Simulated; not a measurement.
# The false plateau in GW convergence: Bi2Te3 (Tellurobismuthite)

Can the band sum of G0W0 be converged at a fixed screening cutoff? A test on Bi2Te3 (Tellurobismuthite).

Program: an electronic-structure code. Level of theory: G0W0 on PBE, plane waves, PAW; PAW set soft_1. Results are calculated unless marked as measured.

### Step 1. The starting structure

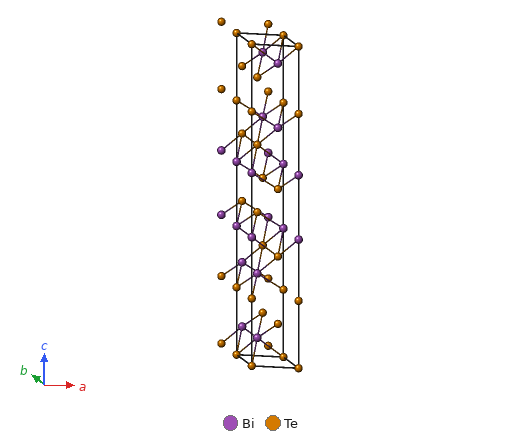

Start, viewed slightly off an axis; bismuth purple, tellurium orange. 1×2×1 cells are drawn. This picture shows the conventional cell, with its axes. Bonds to atoms that aren't drawn are left out. Some periodic images of atoms are drawn too.

The cell and positions come from the Crystallography Open Database and are kept as given unless a step says otherwise. Spin-orbit coupling is left out unless a step names it.

### Step 2. 135 empty bands, screening to 50 eV

G0W0 replaces the xc potential by the self-energy, built once from these orbitals. Only a window of levels is corrected, while the sums run over the empty bands that the input names. This step takes PAW set soft_1 files.

input.yaml

```yaml
crystal:
  lattice:
    - [2.193, 1.2661291403, 10.1656666667]
    - [-2.193, 1.2661291403, 10.1656666667]
    - [0.0, -2.5322582807, 10.1656666667]
  atoms:
    - { symbol: Bi, position: [0.4, 0.4, 0.4] }
    - { symbol: Bi, position: [0.6, 0.6, 0.6] }
    - { symbol: Te, position: [0.0, 0.0, 0.0] }
    - { symbol: Te, position: [0.2095, 0.2095, 0.2095] }
    - { symbol: Te, position: [0.7905, 0.7905, 0.7905] }
kpoints:
  mp_grid: { grid: [4, 4, 4] }
hamiltonian:
  xc: pbe
  pseudopotentials: { kind: paw, paw: { folder: soft_1 } }
scf:
  occupations: { method: fixed }
gw:
  n_empty_bands: 135
  ecut_chi: 50
  qp_bands: [v2, c2]
  qp_kpoints: band_edges
  screening: { model: contour_deformation }
```

The run is started by

```console
dft run input.yaml --threads 2 --pin off --max-ram 92160MiB --backend cuda --events-out ev --progress --plain --runs-dir out --devices 1 --max-vram 13GiB
```

Numbers of over 12 decimals in the logs are rounded to 6 here.

The log of the run:

```text
GPUs: using 1 of 1 available (devices: 1).
Engine: dft, x86_64-unknown-linux-gnu
Pseudopotentials: kind: paw
Pseudopotential: Bi, paw, valence charge 15, recommended cutoff 420 eV (normal), soft_1/Bi.paw
Pseudopotential: Te, paw, valence charge 16, recommended cutoff 420 eV (normal), soft_1/Te.paw
Functional definition: PBE
  parameter kappa = 0.804
  parameter beta = 0.066725
  exchange = pbe_x(kappa = kappa, mu = beta*pi^2/3)
  correlation = pbe_c(beta = beta)
device memory: the entry about to start is reckoned to put 3.6 GiB on a device that reports 43.2 GiB free (of which the cap on the GPU budget leaves the run 13.0 GiB)
GPU FFT provider: cuFFT
GPU libraries: cuBLAS 13.8.2, cuFFT 12.4.0, cuSOLVER 12.3.4
Crystal: 5 atoms, lattice volume = 169.357 Å³
Basis set: ecut = 420 eV, 3345 PW (Γ)
Bands: 47, of which v1, the nominal top of the filled ones, is band 39 counted from 1 (38 counted from 0)
Symmetry: 12 space group operations
Space group: R-3m (ITA 166), of the structure as read, at distance tolerance 5.5e-5 Å
k-points: 13 of 64
Non-local potential: Bi, projectors of the file, l = 0: 2, l = 1: 2, l = 2: 2, l = 3: 1
Non-local potential: Te, projectors of the file, l = 0: 2, l = 1: 2, l = 2: 2, l = 3: 1
PAW form: soft (Blöchl's): semilocal exchange-correlation on the pseudo side does not see the compensation charge
PAW one-centre angular grid: Bi, 590 points (default); XC on 64 Gauss nodes
PAW one-centre angular grid: Te, 590 points (default); XC on 64 Gauss nodes
Initial density: superposition of atomic densities (chi_scale 0.1, normalization cell, long waves kept (reshape's long-wave potential 0.06 eV rms))
Initial wavefunctions: pseudopotential atomic-orbital guess
GPU buffer pool allocated for 373248 grid points (all kernels)
GPU transforms: local potential and band sums: pruned to the plane-wave sphere, on 72×72×72
Functional: x = pbe(κ = 0.804, μ = 0.219515), c = pbe(β = 0.066725)
SCF iter   1: F=—  HF=-45739.874483 eV  |F-HF|=—  |Δ(HF+E_count)|=         —  Δρ=1.54e-2  dr2=6.64e-1  ethr=3.10e-3  ⟨swp⟩=5.0  Hψ=2043  notcnv=0  defer=69
preconditioner: auto → Resta (q_TF=auto, 2.398 Å⁻¹)  ε∞=4.2  [insulator: Δε(μ)=0.339 eV  Ē_g=8.486 eV  n_scr=42 (ndim 8)  ℏωp=15.1 eV  f_vac=0.006  ε∞_Penn≈4.2]
SCF iter   2: F=—  HF=-45739.777419 eV  |F-HF|=—  |Δ(HF+E_count)|=   9.71e-2  Δρ=8.41e-3  dr2=1.54e-1  ethr=8.52e-4  ⟨swp⟩=2.5  Hψ=755  notcnv=0  defer=73
SCF iter   3: F=—  HF=-45739.766654 eV  |F-HF|=—  |Δ(HF+E_count)|=   1.08e-2  Δρ=1.92e-3  dr2=9.87e-3  ethr=1.97e-4  ⟨swp⟩=3.0  Hψ=768  notcnv=0  defer=75
SCF iter   4: F=—  HF=-45739.768876 eV  |F-HF|=—  |Δ(HF+E_count)|=   2.22e-3  Δρ=8.87e-4  dr2=9.97e-3  ethr=1.27e-5  ⟨swp⟩=3.0  Hψ=976  notcnv=0  defer=75
SCF iter   5: F=—  HF=-45739.768169 eV  |F-HF|=—  |Δ(HF+E_count)|=   7.07e-4  Δρ=2.18e-4  dr2=1.45e-4  ethr=1.27e-5  ⟨swp⟩=3.0  Hψ=683  notcnv=0  defer=75
SCF iter   6: F=—  HF=-45739.768268 eV  |F-HF|=—  |Δ(HF+E_count)|=   9.95e-5  Δρ=8.25e-5  dr2=1.84e-5  ethr=1.86e-7  ⟨swp⟩=2.0  Hψ=720  notcnv=0  defer=75
SCF iter   7: F=—  HF=-45739.768293 eV  |F-HF|=—  |Δ(HF+E_count)|=   2.47e-5  Δρ=2.06e-5  dr2=9.90e-7  ethr=2.35e-8  ⟨swp⟩=2.0  Hψ=793  notcnv=0  defer=55
SCF iter   8: F=-45739.768295 eV  HF=-45739.768295 eV  |F-HF|=7.74e-8  |Δ(HF+E_count)|=   1.69e-6  Δρ=5.78e-6  dr2=7.98e-8  ethr=1.28e-10  ⟨swp⟩=12.1  Hψ=3287  notcnv=0
SCF 1 converged in 8 iterations: F = -45739.768295 eV  dr2 = 7.98e-8
[...]
device memory: the entry about to start is reckoned to put 4.2 GiB (of the 4.3 GiB reckoned in all, the device holds 0.1 GiB already) on a device that reports 37.7 GiB free (of which the cap on the GPU budget leaves the run 13.0 GiB)
NSCF: frozen V_eff on 13 k-points
[...]
device memory: the entry about to start is reckoned to put 2.9 GiB on a device that reports 35.5 GiB free (of which the cap on the GPU budget leaves the run 13.0 GiB)
[...]
NSCF: frozen V_eff on 1 k-points
device memory: the entry about to start is reckoned to put 1.4 GiB on a device that reports 33.8 GiB free (of which the cap on the GPU budget leaves the run 13.0 GiB)
NSCF: frozen V_eff on 1 k-points
SCF converged after 8 iterations
Free energy (F): -45739.768295 eV
Harris-Foulkes:  -45739.768295 eV  (|F-HF|=7.74e-8)
Internal energy: -45739.768295 eV  (E = F + TS)
E sigma→0 (E₀):  -45739.768295 eV
Fermi energy:    9.316916 eV
--- Per-component energies (eV) ---
  E_band       = -990.747338
  E_kinetic    = 1020.882691
  E_local      = -7563.862564  (includes V_loc(G=0)·N_el)
  E_nonlocal   = 1014.231012
  E_hartree    = 3438.810607
  E_xc         = -671.627250
  E_vxc        = -568.814340  (∫ρ·V_xc dr)
  E_paw        = -35336.179786  (= ΣΔE_a)
  E_vpaw       = -1770.800430  (= ΣTr[D̂ρ^β])
  E_aug_tail   = 0.000666  (compensation charges beyond the density's cutoff)
  E_ewald      = -7642.023672
  E_smearing   = -0.000000  (= −TS)
  E_closure    = -0.000000  (closes the sum)
  Σ components = -45739.768295   (vs F -45739.768295, Δ=0.00e0)
--- Band table (eV; the first three rows and the last of 13) ---
  k-point 0: bands = [... 35 lower, 7.6126, 8.4550, 8.4550, 9.3169, 9.6167, 9.9727, 9.9727, 11.2924, ... 4 higher]
  k-point 1: bands = [... 35 lower, 7.2963, 8.3398, 8.4425, 8.7022, 10.3398, 10.7489, 10.7844, 11.8358, ... 4 higher]
  k-point 2: bands = [... 35 lower, 6.4119, 6.9060, 8.4054, 8.8091, 9.8993, 10.3783, 12.0689, 12.1063, ... 4 higher]
  k-point 12: bands = [... 35 lower, 7.9080, 8.1646, 8.1646, 8.8790, 10.1642, 10.4551, 10.4551, 10.9663, ... 4 higher]
--- G₀W₀: contour deformation, 8 samples at zero and on the imaginary axis and 1 off it, 64 q-points, 135 empty bands' worth ---
  eigenvalues of the whole cell's RPA ε∞ on this k-mesh (on a slab, of 1 + 4πα/V) = 47.2470, 47.2470, 53.8057; static W/v taken at q = 0 is 0.022313
  gw.qp_kpoints: band_edges: 8 of 13 stored k-points solved, in 1 pass; an edge of the gap read off the rows below is read off those points alone
    valence top: of the k-points left out ik 1 came nearest to being solved in a further pass, in band 39 (counted from 1, as in the quasiparticle table): it holds the edge there only if its correction is more favourable than any solved in that band by at least 0.615 eV; those differ by 0.133 eV
    conduction bottom: of the k-points left out ik 1 came nearest to being solved in a further pass, in band 40 (counted from 1, as in the quasiparticle table): it holds the edge there only if its correction is more favourable than any solved in that band by at least 0.678 eV; those differ by 0.093 eV
  `?` marks the rows in doubt; gw_qp.tsv's column doubts and the gw_qp event give each row's grounds
    ik  band        ε_KS         Σx   Σc(E_QP)       V_xc       Z   E_QP_lin       E_QP  E_QP is
     0    38      8.4550   -15.3287     1.5083   -13.8791  0.7433     8.5137     8.5136  root
     0    39      9.3169   -14.6089     0.4790   -14.3351  0.7572     9.5219     9.5222  root
     0    40      9.6167   -10.0407    -2.4892   -12.8400  0.7729     9.9298     9.9268  root
     0    41      9.9727   -10.0287    -2.5543   -12.8814  0.7621    10.2615    10.2712  root ?
     2    38      8.4054   -15.2978     1.5030   -13.8482  0.7430     8.4587     8.4588  root
     2    39      8.8091   -14.7722     0.8714   -14.0387  0.7542     8.9468     8.9469  root
     2    40      9.8993    -9.8149    -2.6075   -12.7275  0.7715    10.2047    10.2045  root
     2    41     10.3783    -9.9731    -2.6388   -12.9154  0.7607    10.6808    10.6820  root
     5    38      7.5400   -14.3979     1.5850   -12.8404  0.7392     7.5674     7.5675  root
     5    39      8.8411   -15.2373     1.0816   -14.2979  0.7526     8.9832     8.9833  root
     5    40     10.4699   -10.2078    -2.7597   -13.3253  0.7619    10.8347    10.8277  root
     5    41     11.6112   -10.7155    -3.1331   -14.2608  0.7403    12.0337    12.0234  root
     6    38      7.7717   -15.1170     1.8993   -13.2276  0.7183     7.7817     7.7817  root
     6    39      8.3608   -14.8934     1.2336   -13.7321  0.7471     8.4329     8.4330  root
     6    40     10.1756    -9.5236    -2.6038   -12.3923  0.7698    10.4386    10.4406  root
[...]
11    41     10.4973    -9.8877    -2.6807   -12.8780  0.7638    10.8104    10.8070  root
    12    38      8.1646   -15.2925     1.7099   -13.6259  0.7321     8.2079     8.2079  root
    12    39      8.8790   -14.5539     0.7244   -14.0207  0.7522     9.0695     9.0702  root
    12    40     10.1642   -10.2117    -2.7054   -13.2288  0.7530    10.4809    10.4758  root
    12    41     10.4551   -10.2371    -2.7781   -13.3324  0.7473    10.7767    10.7722  root
```

Elapsed: 34 s, on 1 × NVIDIA H100 80GB HBM3 (shared by 6 runs) with 2 threads of AMD EPYC 7R13 (Zen 3), shared host; peak memory 1.3 GiB.

Reading the cycles: dr2 is the Hartree energy of the density residual (eV), the measure of convergence; HF is the Harris–Foulkes estimate of the energy, which meets the free energy F at convergence.

Numbers from this step:

```
bands summed                                 : 174
RPA ε∞ on this mesh (eigenvalues)            : 47.25, 47.25, 53.81
plane waves in the screening matrix          : 143
q-points in the mesh                         : 64
G0W0 gap on the mesh                         : 0.4046 eV
k of the valence top                         : 0, 0, 0
k of the conduction bottom                   : 0, 0, 0
starting gap on the mesh                     : 0.2997 eV
Z at the valence top                         : 0.7572
Z at the conduction bottom                   : 0.7729
least direct G0W0 gap on the computed points : 0.4046 eV
```

The gap on the mesh goes from 0.30 eV to 0.40 eV, a correction of +0.10 eV. Between the two edge states, bare exchange in place of the xc potential would open the gap by 3.07 eV, and correlation takes back 2.97 eV.

### Step 3. 706 empty bands, screening to 50 eV

Changes to input.yaml since step 2:

```diff
@@ -19,3 +19,3 @@
 gw:
-  n_empty_bands: 135
+  n_empty_bands: 706
   ecut_chi: 50
```

The log of the run:

```text
GPUs: using 1 of 1 available (devices: 1).
[...]
GPU FFT provider: cuFFT
GPU libraries: cuBLAS 13.8.2, cuFFT 12.4.0, cuSOLVER 12.3.4
Crystal: 5 atoms, lattice volume = 169.357 Å³
Basis set: ecut = 420 eV, 3345 PW (Γ)
Bands: 47, of which v1, the nominal top of the filled ones, is band 39 counted from 1 (38 counted from 0)
Symmetry: 12 space group operations
[...]
k-points: 13 of 64
[...]
2    41     10.3783    -9.9731    -2.8985   -12.9154  0.7599    10.4222    10.4222  root
[...]
12    38      8.1646   -15.2925     1.4859   -13.6259  0.7319     7.9834     7.9839  root
    12    39      8.8790   -14.5539     0.4797   -14.0207  0.7519     8.8255     8.8256  root
    12    40     10.1642   -10.2117    -2.9572   -13.2288  0.7530    10.2244    10.2240  root
    12    41     10.4551   -10.2371    -3.0339   -13.3324  0.7477    10.5163    10.5165  root
[key lines of the parts left out:]
SCF converged after 8 iterations
Free energy (F): -45739.768295 eV
Fermi energy:    9.316916 eV
```

Wall time 44 s (1 × NVIDIA H100 80GB HBM3 (shared by 6 runs) with 2 threads); peak memory 2 GiB; 68 s of CPU time.

This step gave:

```
bands summed                                 : 745
RPA ε∞ on this mesh (eigenvalues)            : 47.35, 47.35, 53.91
plane waves in the screening matrix          : 143
G0W0 gap on the mesh                         : 0.4075 eV
k of the valence top                         : 0, 0, 0
k of the conduction bottom                   : 0, 0, 0
starting gap on the mesh                     : 0.2997 eV
least direct G0W0 gap on the computed points : 0.4075 eV
```

Against the run with 4×4×4 mesh, 135 empty bands, screening to 50 eV, PAW set soft_1 files, the gap moves by +0.003 eV.

### Step 4. 384 empty bands, screening to 100 eV

Bands and screening cutoff are moved together, since each hides the error of the other.

Changes to input.yaml since step 3:

```diff
@@ -19,4 +19,4 @@
 gw:
-  n_empty_bands: 706
-  ecut_chi: 50
+  n_empty_bands: 384
+  ecut_chi: 100
   qp_bands: [v2, c2]
```

The log of the run:

```text
GPUs: using 1 of 1 available (devices: 1).
[...]
GPU FFT provider: cuFFT
GPU libraries: cuBLAS 13.8.2, cuFFT 12.4.0, cuSOLVER 12.3.4
Crystal: 5 atoms, lattice volume = 169.357 Å³
Basis set: ecut = 420 eV, 3345 PW (Γ)
Bands: 47, of which v1, the nominal top of the filled ones, is band 39 counted from 1 (38 counted from 0)
Symmetry: 12 space group operations
[...]
k-points: 13 of 64
[...]
2    41     10.3783    -9.9731    -2.9814   -12.9154  0.7575    10.3392    10.3393  root
[...]
12    38      8.1646   -15.2925     1.3537   -13.6259  0.7284     7.8438     7.8517  root
    12    39      8.8790   -14.5539     0.3352   -14.0207  0.7489     8.6808     8.6811  root
    12    40     10.1642   -10.2117    -3.0620   -13.2288  0.7501    10.1193    10.1192  root
    12    41     10.4551   -10.2371    -3.1313   -13.3324  0.7446    10.4188    10.4190  root
[key lines of the parts left out:]
SCF converged after 8 iterations
Free energy (F): -45739.768295 eV
Fermi energy:    9.316916 eV
```

Wall time 56 s (1 × NVIDIA H100 80GB HBM3 (shared by 6 runs) with 2 threads); peak memory 1.8 GiB.

The G0W0 gap on the mesh is 0.477 eV.

### Step 5. 1998 empty bands, screening to 100 eV

Changes to input.yaml since step 4:

```diff
@@ -19,3 +19,3 @@
 gw:
-  n_empty_bands: 384
+  n_empty_bands: 1998
   ecut_chi: 100
```

The log of the run:

```text
GPUs: using 1 of 1 available (devices: 1).
[...]
GPU FFT provider: cuFFT
GPU libraries: cuBLAS 13.8.2, cuFFT 12.4.0, cuSOLVER 12.3.4
Crystal: 5 atoms, lattice volume = 169.357 Å³
Basis set: ecut = 420 eV, 3345 PW (Γ)
Bands: 47, of which v1, the nominal top of the filled ones, is band 39 counted from 1 (38 counted from 0)
Symmetry: 12 space group operations
[...]
k-points: 13 of 64
[...]
2    41     10.3783    -9.9731    -3.0925   -12.9154  0.7576    10.2285    10.2281  root
[...]
12    38      8.1646   -15.2925     1.2515   -13.6259  0.7282     7.7391     7.7494  root
    12    39      8.8790   -14.5539     0.2172   -14.0207  0.7486     8.5561     8.5631  root
    12    40     10.1642   -10.2117    -3.1824   -13.2288  0.7498     9.9994     9.9989  root
    12    41     10.4551   -10.2371    -3.2461   -13.3324  0.7445    10.3045    10.3042  root
[key lines of the parts left out:]
SCF converged after 8 iterations
Free energy (F): -45739.768295 eV
Fermi energy:    9.316916 eV
```

The job ended after 8.2 min (1 × NVIDIA H100 80GB HBM3 (shared by 6 runs) with 2 threads; peak memory 5.2 GiB; 14 min of CPU time).

The G0W0 gap on the mesh is 0.482 eV.

### Step 6. 135 empty bands, screening to 150 eV

Changes to input.yaml since step 5:

```diff
@@ -19,4 +19,4 @@
 gw:
-  n_empty_bands: 1998
-  ecut_chi: 100
+  n_empty_bands: 135
+  ecut_chi: 150
   qp_bands: [v2, c2]
```

The log of the run:

```text
GPUs: using 1 of 1 available (devices: 1).
[...]
GPU FFT provider: cuFFT
GPU libraries: cuBLAS 13.8.2, cuFFT 12.4.0, cuSOLVER 12.3.4
Crystal: 5 atoms, lattice volume = 169.357 Å³
Basis set: ecut = 420 eV, 3345 PW (Γ)
Bands: 47, of which v1, the nominal top of the filled ones, is band 39 counted from 1 (38 counted from 0)
Symmetry: 12 space group operations
[...]
k-points: 13 of 64
[...]
11    41     10.4973    -9.8877    -2.6953   -12.8780  0.7619    10.7832    10.7924  root ?
    12    38      8.1646   -15.2925     1.6512   -13.6259  0.7292     8.1491     8.1492  root
    12    39      8.8790   -14.5539     0.6537   -14.0207  0.7497     8.9992     8.9996  root
    12    40     10.1642   -10.2117    -2.7453   -13.2288  0.7507    10.4348    10.4359  root
    12    41     10.4551   -10.2371    -2.7989   -13.3324  0.7451    10.7421    10.7514  root ?
[key lines of the parts left out:]
SCF converged after 8 iterations
Free energy (F): -45739.768295 eV
Fermi energy:    9.316916 eV
```

Wall time 39 s (1 × NVIDIA H100 80GB HBM3 (shared by 6 runs) with 2 threads); peak memory 2.2 GiB.

The G0W0 gap on the mesh is 0.466 eV.

### Step 7. 706 empty bands, screening to 150 eV

Changes to input.yaml since step 6:

```diff
@@ -19,3 +19,3 @@
 gw:
-  n_empty_bands: 135
+  n_empty_bands: 706
   ecut_chi: 150
```

The log of the run:

```text
GPUs: using 1 of 1 available (devices: 1).
[...]
GPU FFT provider: cuFFT
GPU libraries: cuBLAS 13.8.2, cuFFT 12.4.0, cuSOLVER 12.3.4
Crystal: 5 atoms, lattice volume = 169.357 Å³
Basis set: ecut = 420 eV, 3345 PW (Γ)
Bands: 47, of which v1, the nominal top of the filled ones, is band 39 counted from 1 (38 counted from 0)
Symmetry: 12 space group operations
[...]
k-points: 13 of 64
[...]
2    41     10.3783    -9.9731    -3.0988   -12.9154  0.7569    10.2223    10.2219  root
[...]
12    38      8.1646   -15.2925     1.2324   -13.6259  0.7279     7.7206     7.7304  root
    12    39      8.8790   -14.5539     0.2009   -14.0207  0.7482     8.5373     8.5466  root
    12    40     10.1642   -10.2117    -3.1941   -13.2288  0.7496     9.9877     9.9871  root
    12    41     10.4551   -10.2371    -3.2544   -13.3324  0.7444    10.2962    10.2960  root
[key lines of the parts left out:]
SCF converged after 8 iterations
Free energy (F): -45739.768295 eV
Fermi energy:    9.316916 eV
```

Elapsed: 1.7 min, on 1 × NVIDIA H100 80GB HBM3 (shared by 6 runs) with 2 threads; peak memory 2.8 GiB; 2.7 min of CPU time.

The G0W0 gap on the mesh is 0.501 eV.

### Step 8. 1254 empty bands, screening to 220 eV

Changes to input.yaml since step 7:

```diff
@@ -19,4 +19,4 @@
 gw:
-  n_empty_bands: 706
-  ecut_chi: 150
+  n_empty_bands: 1254
+  ecut_chi: 220
   qp_bands: [v2, c2]
```

The log of the run:

```text
GPUs: using 1 of 1 available (devices: 1).
[...]
GPU FFT provider: cuFFT
GPU libraries: cuBLAS 13.8.2, cuFFT 12.4.0, cuSOLVER 12.3.4
Crystal: 5 atoms, lattice volume = 169.357 Å³
Basis set: ecut = 420 eV, 3345 PW (Γ)
Bands: 47, of which v1, the nominal top of the filled ones, is band 39 counted from 1 (38 counted from 0)
Symmetry: 12 space group operations
[...]
k-points: 13 of 64
[...]
2    41     10.3783    -9.9731    -3.1582   -12.9154  0.7567    10.1631    10.1624  root
[...]
12    38      8.1646   -15.2925     1.1596   -13.6259  0.7277     7.6476     7.6576  root
    12    39      8.8790   -14.5539     0.1097   -14.0207  0.7477     8.4472     8.4556  root
    12    40     10.1642   -10.2117    -3.2733   -13.2288  0.7494     9.9090     9.9079  root
    12    41     10.4551   -10.2371    -3.3186   -13.3324  0.7444    10.2323    10.2318  root
[key lines of the parts left out:]
SCF converged after 8 iterations
Free energy (F): -45739.768295 eV
Fermi energy:    9.316916 eV
```

Wall time 3.6 min (1 × NVIDIA H100 80GB HBM3 (shared by 6 runs) with 2 threads); peak memory 5.3 GiB.

The G0W0 gap on the mesh is 0.519 eV.

(Part 1 of 2 ends here.)

[Paths, hosts, dates, memory and timing lines, banners, echoed tables and standing remarks are left out of the program output.]

[Logs are printed without paths, hosts, clocks, repeated set-up lines and the standing remarks that a program may print on its own settings, such as how far it seeks lower states.]

[Runs of the session that timed out or met a known fault of the program may be left out.]

[Cells called generated may have been cut or substituted from an entry of the Crystallography Open Database or the Materials Project.]

[Hosts, paths, dates, database ids (printed as entryN), source tags and the programs' standing remarks are cut or masked in the printed files.]
